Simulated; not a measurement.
Run report: ScTi10Al4, single-point calculation

The run: single-point calculation of ScTi10Al4 (defect cell, 15 atoms in the cell). Method and program: DFT, PBE, plane waves, PAW, no spin polarisation.

The structure derives from an entry of the Crystallography Open Database. Figures and captions count atoms from 1; the log counts them from 0 in places.

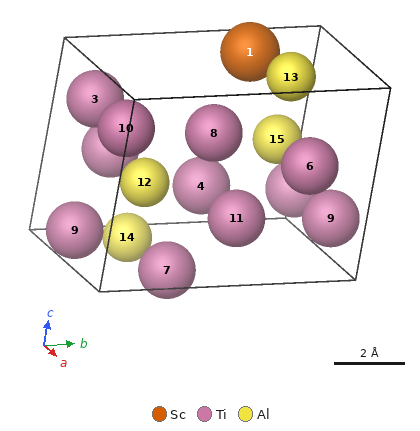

**Figure 1.** The structure as given in the input (spheres-only view of the cell of the calculation, seen slightly off an axis; atoms are numbered from 1 in the order of the input). An atom can appear more than once, as a periodic image.

**Input**
```yaml
crystal:
  lattice:
    - [-2.8776692221, -4.9842693002, 0.0]
    - [2.8776692222, -4.9842693001, -4.654138064]
    - [2.8776692222, -4.9842693001, 4.654138064]
  atoms:
    - { symbol: Sc, position: [0.1672247973, 0.6876031226, 0.9376031226] }
    - { symbol: Ti, position: [0.1589550224, 0.2098436529, 0.4598436529] }
    - { symbol: Ti, position: [0.3387067069, 0.056841283, 0.7870797447] }
    - { symbol: Ti, position: [0.3387067069, 0.5370797447, 0.306841283] }
    - { symbol: Ti, position: [0.1666713459, 0.9593764207, 0.2093764207] }
    - { symbol: Ti, position: [0.8340313399, 0.7912109804, 0.5534116421] }
    - { symbol: Ti, position: [0.8340313399, 0.3034116421, 0.0412109804] }
    - { symbol: Ti, position: [0.6676164764, 0.4428676211, 0.6928676211] }
    - { symbol: Ti, position: [0.6657542265, 0.965379123, 0.215379123] }
    - { symbol: Ti, position: [0.8267910223, 0.0434290183, 0.7923636925] }
    - { symbol: Ti, position: [0.8267910223, 0.5423636925, 0.2934290183] }
    - { symbol: Al, position: [0.6773517754, 0.2030628907, 0.4530628907] }
    - { symbol: Al, position: [0.6479022435, 0.7128874968, 0.9628874968] }
    - { symbol: Al, position: [0.3398386746, 0.2821539149, 0.0525950838] }
    - { symbol: Al, position: [0.3398386746, 0.8025950838, 0.5321539149] }
basis:
  ecutwfc: 420
  xc_grid: 2
kpoints:
  mp_grid: { grid: [2, 2, 2], shift: [0.0, 0.0, 0.0] }
hamiltonian:
  xc: pbe
scf:
  occupations: { method: gaussian, width: 0.1 }
output:
  forces: true
  eigenvalues: true
```

Command:
```bash
dft run input.yaml --threads 4 --pin off --max-ram 10240MiB --backend cpu --events-out ev --progress --plain --runs-dir out
```

**Output**
```
Engine: dft, aarch64-unknown-linux-gnu
Pseudopotentials: kind: paw
Pseudopotential: Sc, paw, valence charge 11, recommended cutoff 420 eV (normal), Sc.paw
Pseudopotential: Ti, paw, valence charge 12, recommended cutoff 420 eV (normal), Ti.paw
Pseudopotential: Al, paw, valence charge 3, recommended cutoff 420 eV (normal), Al.paw
Functional definition: PBE
  parameter kappa = 0.804
  parameter beta = 0.06672455060314922
  exchange = pbe_x(kappa = kappa, mu = beta*pi^2/3)
  correlation = pbe_c(beta = beta)
Crystal: 15 atoms, lattice volume = 267.019 Å³
Basis set: ecut = 420 eV, 5287 PW (Γ), exchange–correlation on 80×100×100 points (8 copies of the dense FFT grid, shifted against one another)
Bands: 87, of which v1, the nominal top of the filled ones, is band 72 counted from 1 (71 counted from 0)
Symmetry: 2 space group operations
Space group: Cm (ITA 8), of the structure as read, at distance tolerance 6.4e-5 Å
k-points: 6 of 8
Non-local potential: Sc, projectors of the file, l = 0: 3, l = 1: 2, l = 2: 3, l = 3: 1
Non-local potential: Ti, projectors of the file, l = 0: 3, l = 1: 2, l = 2: 3, l = 3: 1
Non-local potential: Al, projectors of the file, l = 0: 2, l = 1: 2, l = 2: 1
PAW form: soft (Blöchl's): semilocal exchange-correlation on the pseudo side does not see the compensation charge
PAW one-centre angular grid: Sc, 590 points (default); XC on 64 Gauss nodes
PAW one-centre angular grid: Ti, 590 points (default); XC on 64 Gauss nodes
PAW one-centre angular grid: Al, 110 points (default); XC on 64 Gauss nodes
Initial density: superposition of atomic densities (neutral atoms: chi_scale 0, normalization atom), corrected by the library's trained network
Initial wavefunctions: pseudopotential atomic-orbital guess
Functional: x = pbe(κ = 0.804, μ = 0.2195149727645171), c = pbe(β = 0.06672455060314922)
SCF iter   1: F=—  HF=-29284.625828 eV  |F-HF|=—  |Δ(HF+E_count)|=         —  Δρ=6.08e-3  dr2=1.26e-1  ethr=1.77e-3  ⟨swp⟩=6.8  Hψ=2241  notcnv=0
preconditioner: auto → Kerker (q_TF=auto, 2.459 Å⁻¹)  [metal: Δε(μ)=0.058 eV  Ē_g=2.931 eV  σ=0.100 eV  W_gap=0.30  n_scr=62 (ndim 8)  ℏωp=16.9 eV  f_vac=0.000  D(μ)=17.50/eV (n_scr^D=174)]
SCF iter   2: F=—  HF=-29284.620075 eV  |F-HF|=—  |Δ(HF+E_count)|=   5.75e-3  Δρ=3.36e-3  dr2=3.58e-2  ethr=8.79e-5  ⟨swp⟩=2.0  Hψ=632  notcnv=0
SCF iter   3: F=—  HF=-29284.617632 eV  |F-HF|=—  |Δ(HF+E_count)|=   2.44e-3  Δρ=8.38e-4  dr2=2.15e-3  ethr=2.50e-5  ⟨swp⟩=2.0  Hψ=618  notcnv=0
SCF iter   4: F=—  HF=-29284.617414 eV  |F-HF|=—  |Δ(HF+E_count)|=   2.18e-4  Δρ=2.80e-4  dr2=2.79e-4  ethr=1.50e-6  ⟨swp⟩=2.0  Hψ=629  notcnv=0
SCF iter   5: F=—  HF=-29284.617407 eV  |F-HF|=—  |Δ(HF+E_count)|=   7.73e-6  Δρ=8.84e-5  dr2=3.94e-5  ethr=1.95e-7  ⟨swp⟩=2.0  Hψ=619  notcnv=0
SCF iter   6: F=—  HF=-29284.617625 eV  |F-HF|=—  |Δ(HF+E_count)|=   2.19e-4  Δρ=3.53e-5  dr2=7.70e-6  ethr=2.76e-8  ⟨swp⟩=2.0  Hψ=610  notcnv=0
SCF iter   7: F=—  HF=-29284.617626 eV  |F-HF|=—  |Δ(HF+E_count)|=   2.56e-7  Δρ=1.37e-5  dr2=1.23e-6  ethr=5.38e-9  ⟨swp⟩=2.0  Hψ=626  notcnv=0
SCF iter   8: F=—  HF=-29284.617625 eV  |F-HF|=—  |Δ(HF+E_count)|=   1.03e-7  Δρ=4.93e-6  dr2=1.36e-7  ethr=8.61e-10  ⟨swp⟩=2.0  Hψ=643  notcnv=0
SCF iter   9: F=-29284.617625 eV  HF=-29284.617625 eV  |F-HF|=9.61e-9  |Δ(HF+E_count)|=   1.50e-8  Δρ=1.92e-6  dr2=1.62e-8  ethr=6.99e-11  ⟨swp⟩=11.8  Hψ=2000  notcnv=0
SCF 1 converged in 9 iterations: F = -29284.617625 eV  dr2 = 1.62e-8
  greatest PAW one-centre occupation: 0.999 electrons in one spin orbital (limit 2), on the Ti atom at site 10 (counted from 0), in its partial waves of l = 0
```

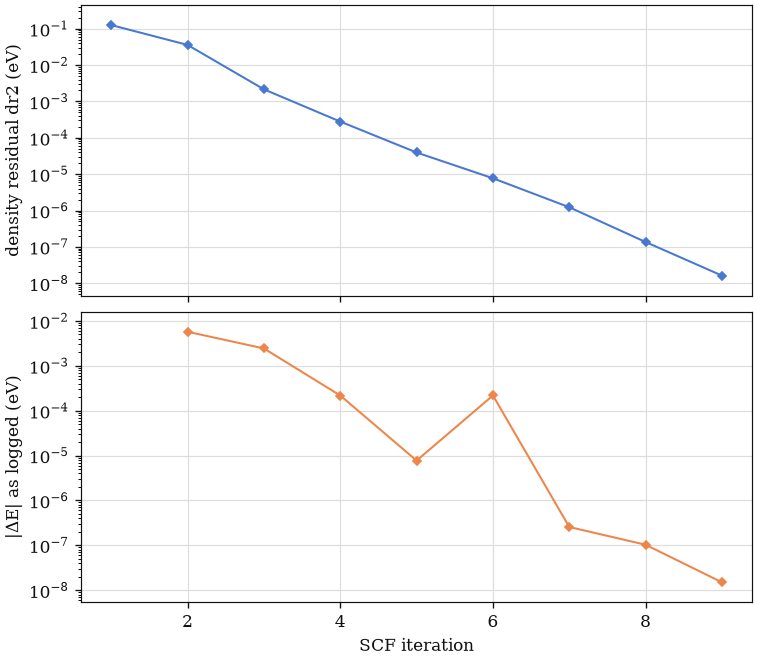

**Figure 2.** Convergence of the self-consistent field: density residual dr2 and size of the energy change against the SCF iteration. The residual falls at every step.

```
SCF converged after 9 iterations
Free energy (F): -29284.617625 eV
Harris-Foulkes:  -29284.617625 eV  (|F-HF|=9.61e-9)
Internal energy: -29284.527394 eV  (E = F + TS)
E sigma→0 (E₀):  -29284.572510 eV
Entropy (-TS):   -0.090232 eV (-6.015 meV/atom)
Fermi energy:    11.120418 eV
--- Per-component energies (eV) ---
  E_band       = -1887.095646
  E_kinetic    = 3078.635529
  E_local      = -11009.375169  (includes V_loc(G=0)·N_el)
  E_nonlocal   = 210.901092
  E_hartree    = 4570.451923
  E_xc         = -1238.266792
  E_vxc        = -1464.707822  (∫ρ·V_xc dr)
  E_paw        = -13303.974401  (= ΣΔE_a)
  E_vpaw       = -1843.454405  (= ΣTr[D̂ρ^β])
  E_aug_tail   = 0.001195  (compensation charges beyond the density's cutoff)
  E_ewald      = -11592.900770
  E_smearing   = -0.090232  (= −TS)
  E_closure    = 0.000000  (closes the sum)
  Σ components = -29284.617625   (vs F -29284.617625, Δ=0.00e0)
--- Forces (eV/Å), atoms counted from 1 ---
  atom   1  Sc     0.04907208    -0.03350875     0.00000000
  atom   2  Ti     0.02548668    -0.04566990     0.00000000
  atom   3  Ti    -0.03164864    -0.00236045     0.09677991
  atom   4  Ti    -0.03164864    -0.00236045    -0.09677991
  atom   5  Ti    -0.09742010    -0.02900228     0.00000000
  atom   6  Ti     0.00768888    -0.11341576     0.00523055
  atom   7  Ti     0.00768888    -0.11341576    -0.00523055
  atom   8  Ti    -0.03063040     0.00287308     0.00000000
  atom   9  Ti     0.05024408     0.11432634     0.00000000
  atom  10  Ti    -0.01915693     0.09589569     0.04957794
  atom  11  Ti    -0.01915693     0.09589569    -0.04957794
  atom  12  Al    -0.01321693     0.01082134     0.00000000
  atom  13  Al     0.05132128     0.00486049     0.00000000
  atom  14  Al     0.02569956     0.00753992    -0.02775594
  atom  15  Al     0.02569956     0.00753992     0.02775594
  max |Σ_I F_I| component: 2.24e-5 eV/Å
--- Band table (eV; the first three rows and the last of 6) ---
  k-point 0: bands = ["-45.5631", "-45.5398", "-45.5216", "-45.5047", "-45.4933", "-45.4411", "-45.3964", "-45.3748", "-45.3041", "-45.2960", "-37.7603", "-22.0330", "-21.9961", "-21.9588", "-21.9542", "-21.9472", "-21.9307", "-21.8932", "-21.8798", "-21.8687", "-21.8559", "-21.8357", "-21.8217", "-21.8060", "-21.7764", "-21.7587", "-21.7539", "-21.7369", "-21.7354", "-21.6673", "-21.6127", "-21.5688", "-21.5498", "-21.5227", "-21.5220", "-21.4966", "-21.4842", "-21.4699", "-21.4569", "-21.4185", "-21.3985", "-16.4783", "-16.4727", "-16.3712", "3.6549", "5.9172", "5.9230", "6.4021", "7.4146", "7.6192", "8.9427", "8.9887", "9.0807", "9.1252", "9.1625", "9.1631", "9.3026", "9.3995", "9.4187", "9.5908", "9.7306", "9.7883", "10.0495", "10.2086", "10.2803", "10.4788", "10.5446", "10.6941", "10.9015", "10.9560", "11.0146", "11.0738", "11.2307", "11.3506", "11.4878", "11.5066", "11.7596", "11.7717", "11.8141", "11.9934", "12.2310", "12.2852", "12.2852", "12.5568", "12.6367", "12.6624", "12.9218"]
  k-point 1: bands = ["-45.5533", "-45.5500", "-45.5229", "-45.5023", "-45.4944", "-45.4408", "-45.3983", "-45.3736", "-45.3012", "-45.2981", "-37.7603", "-21.9914", "-21.9896", "-21.9752", "-21.9457", "-21.9404", "-21.9305", "-21.9234", "-21.9106", "-21.9087", "-21.8904", "-21.8515", "-21.8145", "-21.7906", "-21.7891", "-21.7597", "-21.7220", "-21.6949", "-21.6575", "-21.6448", "-21.6277", "-21.5846", "-21.5678", "-21.5257", "-21.5238", "-21.5034", "-21.4907", "-21.4746", "-21.4579", "-21.4183", "-21.4052", "-16.4785", "-16.4727", "-16.3713", "4.3195", "4.6180", "6.1423", "6.2194", "7.8348", "8.0990", "8.4655", "8.5994", "8.6824", "8.9311", "9.0277", "9.3074", "9.5650", "9.6157", "9.7148", "9.8755", "9.9720", "10.0397", "10.0620", "10.1121", "10.3500", "10.4428", "10.5251", "10.7030", "10.7352", "10.8816", "10.9433", "11.0533", "11.1880", "11.4633", "11.6073", "11.6877", "11.7765", "11.8220", "11.9121", "12.0401", "12.0968", "12.3070", "12.4109", "12.5941", "12.6139", "12.8347", "12.9026"]
  k-point 2: bands = ["-45.5530", "-45.5452", "-45.5271", "-45.5045", "-45.4934", "-45.4406", "-45.4002", "-45.3720", "-45.3020", "-45.2969", "-37.7603", "-22.0294", "-21.9796", "-21.9706", "-21.9494", "-21.9429", "-21.9381", "-21.9332", "-21.9185", "-21.8811", "-21.8749", "-21.8243", "-21.8151", "-21.8100", "-21.7977", "-21.7351", "-21.7037", "-21.6703", "-21.6605", "-21.6465", "-21.6238", "-21.5920", "-21.5898", "-21.5712", "-21.5205", "-21.4901", "-21.4854", "-21.4730", "-21.4657", "-21.4281", "-21.3897", "-16.4786", "-16.4727", "-16.3713", "4.7656", "5.1516", "5.2727", "5.5306", "7.6958", "8.0195", "8.0808", "8.2658", "9.1709", "9.2084", "9.3189", "9.4586", "9.6000", "9.6441", "9.8018", "9.8906", "10.0362", "10.3907", "10.4150", "10.4436", "10.5371", "10.5482", "10.5797", "10.7052", "10.7208", "10.9375", "10.9484", "11.0666", "11.1524", "11.4177", "11.4459", "11.5165", "11.6213", "11.7332", "11.8930", "12.1491", "12.2765", "12.3353", "12.5025", "12.5250", "12.6437", "12.7179", "12.8978"]
  k-point 5: bands = ["-45.5547", "-45.5377", "-45.5242", "-45.5072", "-45.4937", "-45.4354", "-45.4036", "-45.3760", "-45.3037", "-45.2991", "-37.7602", "-21.9901", "-21.9800", "-21.9520", "-21.9473", "-21.9304", "-21.8936", "-21.8845", "-21.8733", "-21.8512", "-21.8328", "-21.8287", "-21.7990", "-21.7854", "-21.7606", "-21.7605", "-21.7117", "-21.7085", "-21.6848", "-21.6589", "-21.6378", "-21.6277", "-21.5929", "-21.5764", "-21.5570", "-21.5448", "-21.5371", "-21.4902", "-21.4842", "-21.4489", "-21.3954", "-16.4783", "-16.4726", "-16.3720", "4.8818", "5.3533", "5.9079", "5.9240", "7.4370", "7.6691", "7.8604", "8.1506", "9.1264", "9.2151", "9.2752", "9.3174", "9.3815", "9.4115", "9.6294", "9.7454", "9.8024", "9.8322", "10.2561", "10.3623", "10.4447", "10.6491", "10.7526", "10.8271", "10.8541", "10.9986", "11.1682", "11.2457", "11.2556", "11.3945", "11.4297", "11.4763", "11.7699", "11.8076", "11.8734", "12.0032", "12.0411", "12.2165", "12.3921", "12.4279", "12.5179", "12.5329", "12.6202"]
```

**Results in brief**

- outcome: converged
- electrons treated: 143
- free energy: −29284.6176 eV
- Fermi energy: 11.120 eV
- gap on the k-point mesh: none (metallic)
- largest force (length of the vector): 0.125 eV/Å
- hardware: 4 threads of Arm Neoverse V2, 24 GiB of memory available, shared host
- wall time: 2.4 s (CPU time 8.8 s)
- peak memory: 0.87 GiB

**Remarks**

Settings chosen away from the usual ones: kpoints.mp_grid.grid set to [2, 2, 2] (from [5, 5, 5]). These settings are looser than, or depart from, a standard set-up, so the numbers are not reference values for this system.
